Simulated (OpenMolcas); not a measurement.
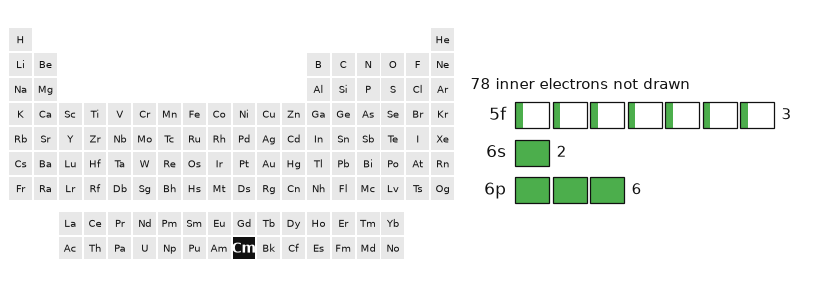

Left, the place of curium in the periodic table; right, the outer shells of the leading configuration of the lowest level: a box for each of the 2l + 1 orbitals, shaded by the share of the shell that is filled, with the electron count at the right.

Cm⁷⁺: multiconfigurational calculation (part 1 of 2)

System: Cm⁷⁺.
Method: state-averaged CASSCF, active space 3 electrons in the shell 5f, basis ANO-RCC-VTZP, DKH2 scalar Hamiltonian, spin-orbit coupling by RASSI with atomic mean-field integrals (OpenMolcas).

## Input
```
&GATEWAY
Coord
1

Cm 0.0 0.0 0.0
Basis=ANO-RCC-VTZP
Group=XYZ
NoMove
AngMom=0.0 0.0 0.0
AMFI
&SEWARD
&RASSCF
FileOrb=start.orb
Symmetry=2
Spin=4
nActEl=3 0 0
Inactive=21 22
Ras2=0 7
CIRoot=35 35 1
SDav=35
CIMx=300
Iter=120 100
PrWF=0.3
OrbListing=Nothing
MaxOrb=0
Atom
>>> COPY $Project.JobIph JOB001
&RASSCF
FileOrb=start.orb
Symmetry=2
Spin=2
nActEl=3 0 0
Inactive=21 22
Ras2=0 7
CIRoot=112 112 1
SDav=112
CIMx=300
Iter=120 100
PrWF=0.3
OrbListing=Nothing
MaxOrb=0
Atom
>>> COPY $Project.JobIph JOB002
&RASSI
NrOfJobIphs=2 35 105
1 2 3 4 5 6 7 8 9 10 11 12 13 14 15 16 17 18 19 20 21 22 23 24 25 26 27
28 29 30 31 32 33 34 35
1 2 3 4 5 6 7 8 9 10 11 12 13 14 15 16 17 18 19 20 21 22 23 24 25 26 27
28 29 30 31 32 33 34 35 36 37 38 39 40 41 42 43 44 45 46 47 48 49 50 51
52 53 54 55 56 57 58 59 60 61 62 63 64 65 66 67 68 69 70 71 72 73 74 75
76 77 78 79 80 81 82 83 84 85 86 87 88 89 90 91 92 93 94 95 96 97 98 99
100 101 102 103 104 105
IphNames
JOB001
JOB002
EJob
SpinOrbit
DIPRint=1.0
SOCoupling=1000.0
Subsets=2
MEES
Property=10
'ANGMOM' 1 'ANGMOM' 2 'ANGMOM' 3 'MLTPL  1' 1 'MLTPL  1' 2 'MLTPL  1' 3
'AMFI' 1 'AMFI' 2 'AMFI' 3 'MLTPL  2' 6
SOProperty=3
'ANGMOM' 1 'ANGMOM' 2 'ANGMOM' 3
```

The file start.orb holds starting orbitals from an earlier step. A driver script formed the levels outside the program, from RASSI's spin-orbit matrix and the active-space energies, averaged over the components of each term or state.

Launched with:
```bash
OMP_NUM_THREADS=1 MOLCAS_MEM=2816 MOLCAS_PROJECT=a pymolcas a.inp > a.log  # once for each step of the input, in one work folder
```

## The program's output (extracts)
```
--- SEWARD ---
Basis set label: CM.ANO-RCC...9S8P6D4F2G1H.

      Electronic valence basis set:
      ------------------
      Associated Effective Charge  96.000000 au
      Associated Actual Charge     96.000000 au
      Nuclear Model: Point charge

      Shell  nPrim  nBasis  Cartesian Spherical Contaminant
         s      26       9        X
         p      23       8        X
         d      17       6                 X
         f      13       4                 X
         g       5       2                 X
         h       3       1                 X
                  Relativistic Douglas-Kroll-Hess integrals:
                    - DKH order of Hamiltonian: 2
                    - DKH order of Properties : 0
                  Atomic mean-field integrals
--- RASSCF ---
Wave function specifications:
      -----------------------------

      Number of closed shell electrons          86
      Number of electrons in active shells       3
      Max number of holes in RAS1 space          0
      Max nr of electrons in RAS3 space          0
      Number of inactive orbitals               43
      Number of active orbitals                  7
      Number of secondary orbitals              70
      Spin quantum number                      1.5
      State symmetry                             2
Orbital specifications:
      -----------------------

      Symmetry species                           1   2
                                                ag  au
      Frozen orbitals                            0   0
      Inactive orbitals                         21  22
      Active orbitals                            0   7
      RAS1 orbitals                              0   0
      RAS2 orbitals                              0   7
      RAS3 orbitals                              0   0
      Secondary orbitals                        36  34
      Deleted orbitals                           0   0
      Number of basis functions                 57  63
      Number of CSFs                            35
      Number of root(s) required                35
      Iter CI   SX   CI       RASSCF       Energy    max ROT     max BLB   max BLB  Level Ln srch  Step   QN
          iter iter root      energy       change     param      element    value   shift minimum  type update
 Nr of preliminary CI iterations:   1
      Total energies have been shifted. Add               -31000.00 au
        1   1    8    0  -179.18477734    0.00E+00   1.75E-01*  20  33 2 -9.76E-01*  0.00   0.00    SX    NO
        2   1    8    0  -180.57202172   -1.39E+00* -3.71E-02   20  30 2  1.93E-01*  0.00   0.00    SX    NO
        3   1    8    0  -180.65782378   -8.58E-02* -8.15E-03   10  23 2  4.87E-02*  0.00   0.00    SX    NO
        4   1    7    0  -180.66147837   -3.65E-03*  5.00E-03   16  30 1  2.06E-02*  0.00   0.00    SX    NO
        5   1    7    0  -180.66200901   -5.31E-04*  1.74E-03   21  24 1  9.35E-03*  0.00   0.68    QN   YES
        6   1    5    0  -180.66216070   -1.52E-04*  3.81E-05   15  24 1 -2.30E-04*  0.00   1.01    QN   YES
        7   1    4    0  -180.66216079   -8.87E-08* -6.93E-06   20  30 2  1.98E-05   0.00   1.01    QN   YES
        8   1    4    0  -180.66216079   -1.38E-09   1.13E-06   18  32 1  2.01E-06   0.00   0.96    QN   YES
      Convergence after  8 iterations
        9   1    4    0  -180.66216079   -1.09E-11   1.13E-06   21  24 1  1.50E-07   0.00   0.96    QN   YES
      Natural orbitals and occupation numbers for root  1
      sym 2:   0.712334   0.448967   0.723324   0.215170   0.258903   0.296618   0.344683
      Natural orbitals and occupation numbers for root  2
      sym 2:   0.673633   0.615237   0.531480   0.290812   0.367620   0.399092   0.122127
      Natural orbitals and occupation numbers for root  3
      sym 2:   0.054574   0.088860   0.335657   0.906152   0.373807   0.638163   0.602787
::    RASSCF root number  1 Total energy: -31180.72438128
::    RASSCF root number  2 Total energy: -31180.72438128
::    RASSCF root number  3 Total energy: -31180.72438128
::    RASSCF root number  4 Total energy: -31180.72438128
::    RASSCF root number  5 Total energy: -31180.72438128
::    RASSCF root number  6 Total energy: -31180.72438128
::    RASSCF root number  7 Total energy: -31180.72438128
::    RASSCF root number  8 Total energy: -31180.72438128
::    RASSCF root number  9 Total energy: -31180.72438128
::    RASSCF root number 10 Total energy: -31180.72438128
::    RASSCF root number 11 Total energy: -31180.72438128
::    RASSCF root number 12 Total energy: -31180.72438128
::    RASSCF root number 13 Total energy: -31180.72438128
::    RASSCF root number 14 Total energy: -31180.66216079
::    RASSCF root number 15 Total energy: -31180.66216079
::    RASSCF root number 16 Total energy: -31180.66216079
::    RASSCF root number 17 Total energy: -31180.66216079
::    RASSCF root number 18 Total energy: -31180.66216079
::    RASSCF root number 19 Total energy: -31180.66216079
::    RASSCF root number 20 Total energy: -31180.66216079
::    RASSCF root number 21 Total energy: -31180.66216079
::    RASSCF root number 22 Total energy: -31180.62660623
::    RASSCF root number 23 Total energy: -31180.62660623
::    RASSCF root number 24 Total energy: -31180.62660623
::    RASSCF root number 25 Total energy: -31180.62660623
::    RASSCF root number 26 Total energy: -31180.62660623
::    RASSCF root number 27 Total energy: -31180.62660623
::    RASSCF root number 28 Total energy: -31180.62660623
::    RASSCF root number 29 Total energy: -31180.62660623
::    RASSCF root number 30 Total energy: -31180.62660623
--- RASSCF ---
Wave function specifications:
      -----------------------------

      Number of closed shell electrons          86
      Number of electrons in active shells       3
      Max number of holes in RAS1 space          0
      Max nr of electrons in RAS3 space          0
      Number of inactive orbitals               43
      Number of active orbitals                  7
      Number of secondary orbitals              70
      Spin quantum number                      0.5
      State symmetry                             2
Orbital specifications:
      -----------------------

      Symmetry species                           1   2
                                                ag  au
      Frozen orbitals                            0   0
      Inactive orbitals                         21  22
      Active orbitals                            0   7
      RAS1 orbitals                              0   0
      RAS2 orbitals                              0   7
      RAS3 orbitals                              0   0
      Secondary orbitals                        36  34
      Deleted orbitals                           0   0
      Number of basis functions                 57  63
      Number of CSFs                           112
      Number of root(s) required               112
      Iter CI   SX   CI       RASSCF       Energy    max ROT     max BLB   max BLB  Level Ln srch  Step   QN
          iter iter root      energy       change     param      element    value   shift minimum  type update
 Nr of preliminary CI iterations:   1
      Total energies have been shifted. Add               -31000.00 au
        1   1    5    0  -180.56353565    0.00E+00  -5.02E-03   29  45 2 -4.80E-03*  0.00   0.00    SX    NO
        2   1    7    0  -180.56373828   -2.03E-04*  8.68E-04   21  24 1  3.38E-03*  0.00   0.00    SX    NO
        3   1    6    0  -180.56375021   -1.19E-05*  4.06E-04   18  33 1  1.26E-03*  0.00   0.00    SX    NO
        4   1    6    0  -180.56375255   -2.35E-06*  1.73E-04   21  24 1  6.43E-04*  0.00   0.00    SX    NO
        5   1    5    0  -180.56375309   -5.39E-07*  5.51E-05   21  24 1 -3.03E-04*  0.00   0.67    QN   YES
        6   1    3    0  -180.56375326   -1.63E-07*  3.55E-07   15  24 1 -6.26E-07   0.00   1.00    QN   YES
        7   1    2    0  -180.56375326    7.28E-12   2.23E-08   21  23 1 -9.31E-08   0.00   0.06    QN   YES
      Convergence after  7 iterations
        8   1    2    0  -180.56375326   -1.09E-11   2.23E-08   21  23 1 -3.65E-08   0.00   0.06    QN   YES
      Natural orbitals and occupation numbers for root  1
      sym 2:   0.404883   0.396324   0.471391   0.441746   0.416291   0.425770   0.443595
      Natural orbitals and occupation numbers for root  2
      sym 2:   0.397596   0.424428   0.455555   0.415148   0.430499   0.407474   0.469300
      Natural orbitals and occupation numbers for root  3
      sym 2:   0.434620   0.444294   0.403403   0.448765   0.462099   0.415184   0.391635
::    RASSCF root number  1 Total energy: -31180.65879433
::    RASSCF root number  2 Total energy: -31180.65879433
::    RASSCF root number  3 Total energy: -31180.65879433
::    RASSCF root number  4 Total energy: -31180.65879433
::    RASSCF root number  5 Total energy: -31180.65879433
::    RASSCF root number  6 Total energy: -31180.65879433
::    RASSCF root number  7 Total energy: -31180.65879433
::    RASSCF root number  8 Total energy: -31180.65879433
::    RASSCF root number  9 Total energy: -31180.65879433
::    RASSCF root number 10 Total energy: -31180.65879433
::    RASSCF root number 11 Total energy: -31180.65879433
::    RASSCF root number 12 Total energy: -31180.63851191
::    RASSCF root number 13 Total energy: -31180.63851191
::    RASSCF root number 14 Total energy: -31180.63851191
::    RASSCF root number 15 Total energy: -31180.63851191
::    RASSCF root number 16 Total energy: -31180.63851191
::    RASSCF root number 17 Total energy: -31180.63851191
::    RASSCF root number 18 Total energy: -31180.63851191
::    RASSCF root number 19 Total energy: -31180.63851191
::    RASSCF root number 20 Total energy: -31180.63851191
::    RASSCF root number 21 Total energy: -31180.62779666
::    RASSCF root number 22 Total energy: -31180.62779666
::    RASSCF root number 23 Total energy: -31180.62779666
::    RASSCF root number 24 Total energy: -31180.62779666
::    RASSCF root number 25 Total energy: -31180.62779666
::    RASSCF root number 26 Total energy: -31180.62779666
::    RASSCF root number 27 Total energy: -31180.62779666
::    RASSCF root number 28 Total energy: -31180.62779666
::    RASSCF root number 29 Total energy: -31180.62779666
::    RASSCF root number 30 Total energy: -31180.62779666
```

(Continued in part 2.) Outcome of the run: converged.

Timing: the OpenMolcas run behind this took 45 s (wall time) on one thread (processor not recorded).
